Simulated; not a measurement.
# Charge state −1 of Al_Si in SiC (P6_3mc)

How does the lattice of SiC (P6_3mc) respond to Al_Si at charge −1, and which states lie at the filling edge? The model is a cell of 108 host atoms with 1 Si taken out and 1 Al put in.

Main program and level: unnamed code; plane-wave PAW DFT, r2SCAN and HSE06; relaxation and single points of a defect supercell at fixed charge in a uniform background.

## Step 1: The starting structure

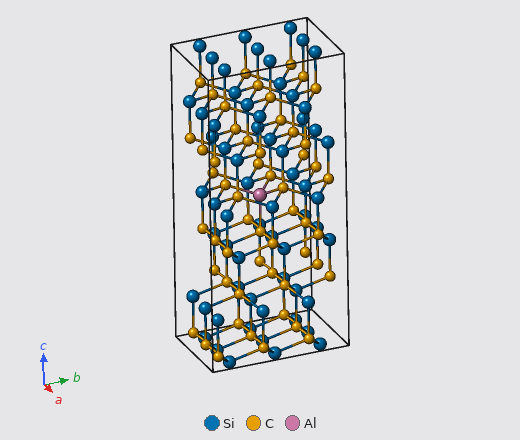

The cell as given, slightly off an axis (silicon blue, carbon orange, aluminium pink). Some periodic images of atoms are drawn too.

The cell holds 108 atoms: 53 Si, 54 C and 1 Al. Cell: a = 9.236 Å, b = 9.236 Å, c = 15.108 Å, α = 90.0°, β = 90.0°, γ = 120.0°. It derives from SiC (space group P6_3mc). Nearest the centre at fractional (0.667, 0.667, 0.500): Al101 at 0.00 Å, C71 at 1.89 Å, C107 at 1.89 Å, C59 at 1.89 Å, C104 at 1.89 Å, Si77 at 3.08 Å, Si53 at 3.08 Å, Si5 at 3.08 Å. The cell carries charge −1.

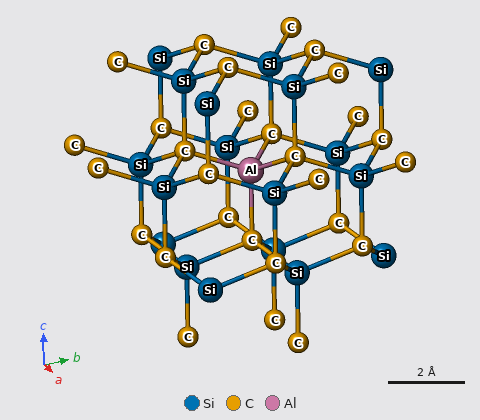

The atoms within 5 Å of the centre.

Screening for the image-charge correction: ε∞ = (7.09, 7.09, 7.35), ε0 = (10.43, 10.43, 10.95), computed on the host (DFPT, PBEsol, on the r2SCAN cell), and a cell off the functional's own equilibrium shifts the ionic part.

The cell's shortest repeat is 9.2 Å.

## Step 2: Relaxing the atoms, r2SCAN

Each atom starts 0.05 Å or so off its site in a random direction: a symmetric start keeps its symmetry, and would miss off-centre moves and Jahn–Teller distortions. Forces are taken at one point at (¼, ¼, ¼). The cell holds 1 electron more than the neutral one, with a uniform background that keeps it neutral on the whole.

qm1.relax/input.yaml reads:

```yaml
crystal:
  lattice:
    - [3.07866498, 0.0, 0.0]
    - [-1.53933249, 2.66620208, 0.0]
    - [0.0, 0.0, 15.1078644]
  atoms:
    - { symbol: Si, position: [0.333333, 0.666667, 0.832985] }
    - { symbol: Si, position: [0.666667, 0.333333, 0.332985] }
    - { symbol: Si, position: [0.666667, 0.333333, 0.666501] }
    - { symbol: Si, position: [0.333333, 0.666667, 0.166501] }
    - { symbol: Si, position: [0.0, 0.0, 0.499722] }
    - { symbol: Si, position: [0.0, 0.0, 0.999722] }
    - { symbol: C, position: [0.0, 0.0, 0.874367] }
    - { symbol: C, position: [0.0, 0.0, 0.374367] }
    - { symbol: C, position: [0.333333, 0.666667, 0.707997] }
    - { symbol: C, position: [0.666667, 0.333333, 0.207997] }
    - { symbol: C, position: [0.666667, 0.333333, 0.541528] }
    - { symbol: C, position: [0.333333, 0.666667, 0.041528] }
  supercell: [3, 3, 1]
  defects: [{ substitution: { at: 100, symbol: Al } }]
total_charge: -1
basis:
  ecutwfc: 500
  xc_grid: 2
hamiltonian:
  xc: r2scan
  pseudopotentials: { kind: paw, paw: { folder: soft_1 } }
kpoints:
  mp_grid: { grid: [1, 1, 1], shift: [0.25, 0.25, 0.25] }
scf:
  occupations: { method: fixed }
  max_iter: 60
output:
  forces: true
  charged_corrections:
    epsilon: [7.09, 7.09, 7.35]
    static_epsilon: [10.43, 10.43, 10.95]
    defect_position: [0.666667, 0.666667, 0.499722]
relax:
  f_tol: 0.02
  max_steps: 60
  random_displacement: { amplitude: 0.05, seed: 4907 }
checkpoint:
  write: "../qm1.relax.run"
  compress: false
  write_wavefunctions: true
  write_every: 100000
```

On the command line:

```bash
$ dft run input.yaml --threads 8 --pin off --max-ram 18841MiB --backend cpu --events-out ev --progress --plain --runs-dir out
```

Numbers of over 12 decimals in the logs are rounded to 6 here.

The log of the run:

```text
[... repeated set-up lines and file paths are left out, and long positions are rounded to six places ...]
Engine: dft, aarch64-unknown-linux-gnu
Pseudopotentials: kind: paw
Pseudopotential: Si, paw, valence charge 4, recommended cutoff 500 eV (meta_gga), soft_1/Si.paw
Pseudopotential: C, paw, valence charge 4, recommended cutoff 500 eV (meta_gga), soft_1/C.paw
Pseudopotential: Al, paw, valence charge 3, recommended cutoff 500 eV (meta_gga), soft_1/Al.paw
Functional definition: r2SCAN
  parameter k0 = 0.174
  parameter k1 = 0.065
  parameter a1 = 4.9479
  exchange = r2scan_x(k0 = k0, k1 = k1, a1 = a1)
  correlation = r2scan_c
Crystal: 108 atoms, lattice volume = 1116.095 Å³
Basis set: ecut = 500 eV, 28399 PW (Γ), exchange–correlation on 144×144×240 points (8 copies of the dense FFT grid, shifted against one another)
Bands: 324, of which v1, the nominal top of the filled ones, is band 216 counted from 1 (215 counted from 0)
Symmetry: 1 space group operations
k-points: 1
Non-local potential: Si, projectors of the file, l = 0: 2, l = 1: 2, l = 2: 1
Non-local potential: C, projectors of the file, l = 0: 2, l = 1: 2, l = 2: 1
Non-local potential: Al, projectors of the file, l = 0: 2, l = 1: 2, l = 2: 1
PAW form: soft (Blöchl's): semilocal exchange-correlation on the pseudo side does not see the compensation charge
PAW frozen core: Si, regenerated for the run's functional (the file was generated under x = pbe(κ = 0.804, μ = 0.219515), c = pbe(β = 0.066725))
PAW frozen core: C, regenerated for the run's functional (the file was generated under x = pbe(κ = 0.804, μ = 0.219515), c = pbe(β = 0.066725))
PAW frozen core: Al, regenerated for the run's functional (the file was generated under x = pbe(κ = 0.804, μ = 0.219515), c = pbe(β = 0.066725))
PAW one-centre angular grid: Si, 302 points (default); XC on 160 Gauss nodes
PAW one-centre angular grid: C, 302 points (default); XC on 219 of its mesh's 2255 points in the sphere
PAW one-centre angular grid: Al, 302 points (default); XC on 160 Gauss nodes
Initial density: superposition of atomic densities (chi_scale 0.1, normalization cell, long waves kept (reshape's long-wave potential 0.05 eV rms))
Initial wavefunctions: pseudopotential atomic-orbital guess
Functional: x = r2scan, c = r2scan; τ floored in thin density (d = 2e-4 eV/Å³)
SCF iter   1: F=—  HF=-48080.611933 eV  |F-HF|=—  |Δ(HF+E_count)|=         —  Δρ=1.32e-1  dr2=2.44e2  dr2_τ=2.78e1  ethr=3.10e-3  ⟨swp⟩=5.0  Hψ=1111  notcnv=0  defer=105
preconditioner: auto → Resta (q_TF=auto, 2.329 Å⁻¹)  ε∞=3.9  [insulator: Δε(μ)=4.275 eV  Ē_g=13.675 eV  n_scr=244 (ndim 8)  ℏωp=23.1 eV  f_vac=0.000  ε∞_Penn≈3.9]
SCF iter   2: F=—  HF=-48020.115935 eV  |F-HF|=—  |Δ(HF+E_count)|=    6.05e1  Δρ=4.88e-2  dr2=2.50e1  dr2_τ=2.77e0  ethr=3.10e-3  ⟨swp⟩=3.0  Hψ=677  notcnv=0  defer=104
SCF iter   3: F=—  HF=-48021.657305 eV  |F-HF|=—  |Δ(HF+E_count)|=    1.54e0  Δρ=1.87e-2  dr2=2.57e0  dr2_τ=8.61e-2  ethr=3.10e-3  ⟨swp⟩=2.0  Hψ=427  notcnv=0  defer=105
SCF iter   4: F=—  HF=-48022.143401 eV  |F-HF|=—  |Δ(HF+E_count)|=   4.86e-1  Δρ=1.70e-3  dr2=2.53e-2  dr2_τ=2.78e-3  ethr=5.96e-4  ⟨swp⟩=3.0  Hψ=550  notcnv=0  defer=106
SCF iter   5: F=—  HF=-48022.146693 eV  |F-HF|=—  |Δ(HF+E_count)|=   3.29e-3  Δρ=4.38e-4  dr2=2.53e-3  dr2_τ=1.72e-4  ethr=5.84e-6  ⟨swp⟩=3.0  Hψ=398  notcnv=0  defer=106
SCF iter   6: F=—  HF=-48022.146669 eV  |F-HF|=—  |Δ(HF+E_count)|=   2.33e-5  Δρ=1.19e-4  dr2=1.87e-4  dr2_τ=1.79e-5  ethr=5.86e-7  ⟨swp⟩=3.0  Hψ=542  notcnv=0  defer=106
SCF iter   7: F=-48022.146688 eV  HF=-48022.146689 eV  |F-HF|=1.10e-6  |Δ(HF+E_count)|=   1.92e-5  Δρ=2.96e-5  dr2=9.15e-6  dr2_τ=8.33e-7  ethr=2.31e-9  ⟨swp⟩=3.0  Hψ=1162  notcnv=0
SCF 1 converged in 7 iterations: F = -48022.146688 eV  dr2 = 9.15e-6
  greatest PAW one-centre occupation: 0.673 electrons in one spin orbital (limit 2), on the C atom at site 70 (counted from 0), in its partial waves of l = 0
relax step   1: F+E_penalty+E_count = -48022.14668751 eV  Δ(F+E_penalty+E_count) = +0.000e0 eV  max|allowed force component| = 3.614e0 eV/Å  Δτ_max = 0.0000 Å  (7 SCF iters, dr2 threshold 1.00e-5 eV, accepted)
[... the SCF cycles and remarks between the steps are left out from here to the last step ...]
relax step   2: F+E_penalty+E_count = -48025.40161144 eV  Δ(F+E_penalty+E_count) = -3.255e0 eV  max|allowed force component| = 1.677e0 eV/Å  Δτ_max = 0.0747 Å  (6 SCF iters, dr2 threshold 1.00e-4 eV, accepted)
relax step   3: F+E_penalty+E_count = -48026.43305602 eV  Δ(F+E_penalty+E_count) = -1.031e0 eV  max|allowed force component| = 8.187e-2 eV/Å  Δτ_max = 0.0648 Å  (5 SCF iters, dr2 threshold 1.00e-4 eV, accepted)
relax step   4: F+E_penalty+E_count = -48026.43460263 eV  Δ(F+E_penalty+E_count) = -1.547e-3 eV  max|allowed force component| = 5.287e-2 eV/Å  Δτ_max = 0.0051 Å  (5 SCF iters, dr2 threshold 4.19e-7 eV, accepted)
SCF iter   1: F=—  HF=-48026.436436 eV  |F-HF|=—  |Δ(HF+E_count)|=         —  Δρ=1.66e-4  dr2=1.14e-3  dr2_τ=1.88e-4  ethr=1.28e-6  ⟨swp⟩=5.0  Hψ=606  notcnv=0  defer=106
SCF iter   2: F=—  HF=-48026.436308 eV  |F-HF|=—  |Δ(HF+E_count)|=   1.28e-4  Δρ=1.00e-4  dr2=1.50e-4  dr2_τ=1.00e-6  ethr=2.65e-7  ⟨swp⟩=2.0  Hψ=334  notcnv=0  defer=106
SCF iter   3: F=—  HF=-48026.436227 eV  |F-HF|=—  |Δ(HF+E_count)|=   8.10e-5  Δρ=3.16e-5  dr2=7.94e-6  dr2_τ=2.34e-7  ethr=3.47e-8  ⟨swp⟩=2.0  Hψ=344  notcnv=0  defer=106
SCF iter   4: F=—  HF=-48026.435823 eV  |F-HF|=—  |Δ(HF+E_count)|=   4.04e-4  Δρ=4.98e-6  dr2=3.28e-7  dr2_τ=3.06e-8  ethr=1.84e-9  ⟨swp⟩=2.0  Hψ=394  notcnv=0  defer=103
SCF iter   5: F=-48026.435823 eV  HF=-48026.435823 eV  |F-HF|=1.12e-8  |Δ(HF+E_count)|=   7.65e-8  Δρ=1.51e-6  dr2=3.64e-8  dr2_τ=3.29e-9  ethr=2.31e-11  ⟨swp⟩=5.0  Hψ=970  notcnv=0
SCF 5 converged in 5 iterations: F = -48026.435823 eV  dr2 = 3.64e-8
relax step   5: F+E_penalty+E_count = -48026.43582273 eV  Δ(F+E_penalty+E_count) = -1.220e-3 eV  max|allowed force component| = 3.715e-3 eV/Å  Δτ_max = 0.0016 Å  (5 SCF iters, accepted)
NSCF: frozen V_eff on 1 k-points
the band table was solved once a step of the walk had ended and its energy, with any forces and stress, was formed, with the checks that follow a solve (1764 applications of the Hamiltonian). They found nothing against the state; [...]
iter 1 solved again at ethr=8.49e-12 eV; its pass at ethr=3.10e-3 eV (dr2=3.67e-8 eV) is discarded
SCF iter   1: F=—  HF=-48026.435823 eV  |F-HF|=—  |Δ(HF+E_count)|=         —  Δρ=1.51e-6  dr2=3.64e-8  dr2_τ=3.29e-9  ethr=8.49e-12  ⟨swp⟩=1.0  Hψ=900  notcnv=0
SCF iter   2: F=-48026.435823 eV  HF=-48026.435823 eV  |F-HF|=2.47e-9  |Δ(HF+E_count)|=   1.32e-9  Δρ=7.60e-7  dr2=6.61e-9  dr2_τ=2.64e-10  ethr=8.44e-12  ⟨swp⟩=3.0  Hψ=750  notcnv=0
SCF 6 converged in 2 iterations: F = -48026.435823 eV  dr2 = 6.61e-9
NSCF: frozen V_eff on 1 k-points
the band table was solved once a step of the walk had ended and its energy, with any forces and stress, was formed, with the checks that follow a solve (1060 applications of the Hamiltonian). They found nothing against the state; [...]
SCF converged after 2 iterations
Free energy (F): -48026.435823 eV
Harris-Foulkes:  -48026.435823 eV  (|F-HF|=2.47e-9)
Internal energy: -48026.435823 eV  (E = F + TS)
E sigma→0 (E₀):  -48026.435823 eV
Fermi energy:    9.232671 eV
--- Per-component energies (eV) ---
  E_band       = 1366.413943
  E_kinetic    = 7214.109480
  E_local      = -5154.964476  (includes V_loc(G=0)·N_el)
  E_nonlocal   = 2372.298869
  E_hartree    = 1753.981590
  E_xc         = -5473.509949
  E_vxc        = -6360.848458  (∫ρ·V_xc dr)
  E_paw        = -33432.635202  (= ΣΔE_a)
  E_vpaw       = -508.124513  (= ΣTr[D̂ρ^β])
  E_aug_tail   = 0.000785  (compensation charges beyond the density's cutoff)
  E_vtau       = 295.979113  (kinetic-family band-sum trace: ∫τ·v_τ [+ j·A + Jᵃ·Aᵃ] dr)
  E_ewald      = -15300.268067
  E_core_change = -5.448852  (= ΣΔE_core)
  E_smearing   = -0.000000  (= −TS)
  E_closure    = 0.000000  (closes the sum)
  E_deformation_potential = -18.079271  (in the stress; not in F)
  Σ components = -48026.435823   (vs F -48026.435823, Δ=0.00e0)
--- Forces (eV/Å), atoms counted from 1 ---
  atom   1  Si    -0.00007828     0.00086035    -0.00058324
  atom   2  Si    -0.00140894    -0.00071174    -0.00049872
  [... 2 atoms left out ...]
  atom   5  Si     0.00018236     0.00121748    -0.00337247
  [... 47 atoms left out ...]
  atom  53  Si     0.00104243     0.00146307    -0.00074993
  [... 5 atoms left out ...]
  atom  59  C      0.00057809    -0.00161606    -0.00120417
  [... 5 atoms left out ...]
  atom  65  Si     0.00213545     0.00037283    -0.00191050
  [... 5 atoms left out ...]
  atom  71  C     -0.00162900    -0.00016559    -0.00059562
  [... 5 atoms left out ...]
  atom  77  Si    -0.00075062     0.00092421    -0.00011716
  [... 11 atoms left out ...]
  atom  89  Si    -0.00220886     0.00080424    -0.00083159
  [... 11 atoms left out ...]
  atom 101  Al     0.00032782     0.00037305    -0.00282052
  [... 2 atoms left out ...]
  atom 104  C      0.00020402    -0.00040666    -0.00018208
  [... 2 atoms left out ...]
  atom 107  C      0.00059317    -0.00148454    -0.00180881
  [... 1 atom left out ...]
  max |Σ_I F_I| component: 8.61e-2 eV/Å
--- Charged-cell corrections in eV (Makov–Payne, q = -1.000 e, ε = [10.430, 10.430, 10.950]) ---
  F (periodic)     = -48026.435823  (uncorrected; the corrections below are reported, never added to it)
  E_corr1          = +0.166523  (monopole, q²α_M/2ε̄L, of the cell on which ε is isotropic)
  F Makov-Payne    = -48026.269300  (F + E_corr1; no measured alignment; for a localised charge, not one spread in a band: unchecked)
  no potential alignment in this run, which stands beside a crystal: run the host's input off dft write-host-input, and read the two finished runs by dft place-levels (neither reads a slab, a wire or a sheet, whose cell leaves a vacuum)
--- Band table (eV) ---
  k-point 0: bands = ["-6.4943", "-6.1613", "-6.0208", "-5.9877", [... 316 left out ...] "18.0917", "18.1235", "18.1546", "18.1872"]
--- Relaxed structure (5 steps of the walk, 5 accepted, 0 SCFs on fresh bases) ---
  F+E_penalty+E_count = -48026.43582273 eV   max|allowed force component| = 3.715e-3 eV/Å
  atoms:
    - { symbol: Si, position: [0.111601, 0.221364, 0.832536] }
    - { symbol: Si, position: [0.221718, 0.111302, 0.333351] }
    [... 2 atoms left out ...]
    - { symbol: Si, position: [-0.000174, -0.001600, 0.500414] }
    [... 47 atoms left out ...]
    - { symbol: Si, position: [0.334642, 0.333202, 0.500415] }
    [... 5 atoms left out ...]
    - { symbol: C, position: [0.550764, 0.435178, 0.543320] }
    [... 5 atoms left out ...]
    - { symbol: Si, position: [0.334494, 0.668550, 0.500417] }
    [... 5 atoms left out ...]
    - { symbol: C, position: [0.550886, 0.782195, 0.543336] }
    [... 5 atoms left out ...]
    - { symbol: Si, position: [0.664506, -0.001461, 0.500405] }
    [... 11 atoms left out ...]
    - { symbol: Si, position: [0.664555, 0.333136, 0.500405] }
    [... 11 atoms left out ...]
    - { symbol: Al, position: [0.666265, 0.666744, 0.499388] }
    [... 2 atoms left out ...]
    - { symbol: C, position: [0.666038, 0.666986, 0.368583] }
    [... 2 atoms left out ...]
    - { symbol: C, position: [0.897885, 0.782324, 0.543321] }
    [... 1 atom left out ...]
```

Wall time 76 s (8 threads of Arm Neoverse V2, shared host); peak memory 3.1 GiB.

Step by step:

```csv
step,energy less that of the first step (eV),largest force component (eV/Å)
1,0.0000,3.6138
2,-3.2549,1.6771
3,-4.2864,0.0819
4,-4.2879,0.0529
5,-4.2891,0.0037
```

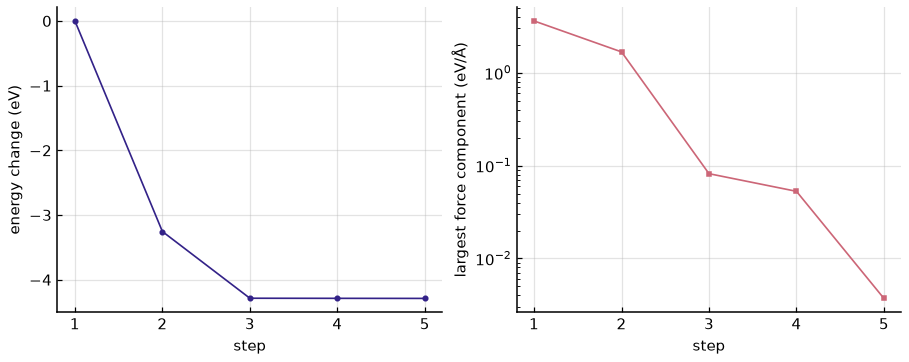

Energy and largest force along the relaxation.

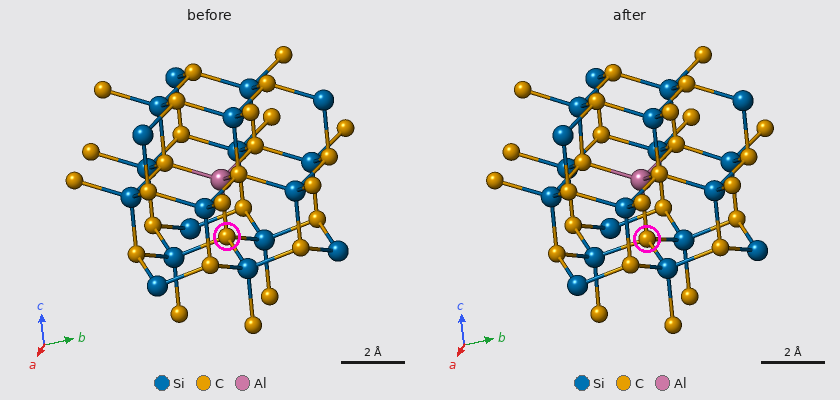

Before and after: the atoms that start within 5 Å of the centre. C104, which moves most, is ringed if it is among them.

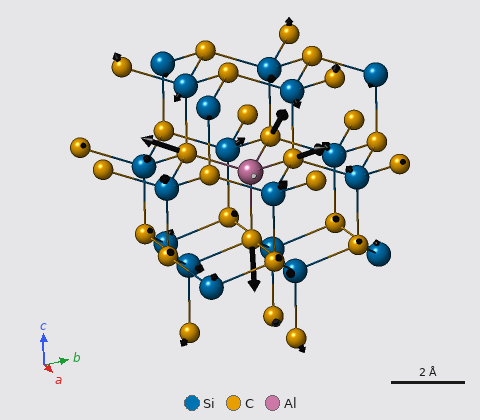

Displacements in the relaxation from the typed sites near the centre, exaggerated, the mean shift taken out; the longest in the cell stands for 0.09 Å.

The atoms that moved most (Å, from the sites as typed, ahead of the random displacement, the mean shift of all atoms taken out):

```csv
atom,dx,dy,dz,length
C104,-0.009,0.005,-0.087,0.087
C71,-0.066,0.038,0.028,0.081
C107,0.060,0.039,0.028,0.077
C59,-0.003,-0.071,0.028,0.077
Si29,-0.011,0.018,0.011,0.024
Si89,-0.021,0.001,0.011,0.023
Si65,0.000,0.018,0.011,0.021
Si77,-0.015,-0.009,0.011,0.021
```

The largest force component ends at 0.0037 eV/Å, within the tolerance of 0.02 eV/Å. The energy fell by 4.29 eV, counted from the randomly displaced start.

Neighbours of Al101 at the end:

```csv
atom,distance (Å)
C71,1.962
C59,1.968
C107,1.968
C104,1.976
Si53,3.072
Si5,3.072
Si77,3.073
Si65,3.073
Si89,3.073
Si29,3.073
Si63,3.076
Si62,3.078
Si50,3.078
Si98,3.078
Si99,3.083
Si51,3.084
```

(Continued in part 2 of 2.)

[Logs are printed without paths, hosts, clocks, repeated set-up lines and the standing remarks that a program may print on its own settings, such as how far it seeks lower states.]

[Hosts, paths, dates, database ids (printed as entryN), source tags and the programs' standing remarks are cut or masked in the printed files.]

[A defect's name tells the site on which it was built; relaxed atoms can leave that site.]

[For some hosts the program warned that the k-mesh of the response run may be too coarse for force constants and the static dielectric constant; such warnings are not shown here.]
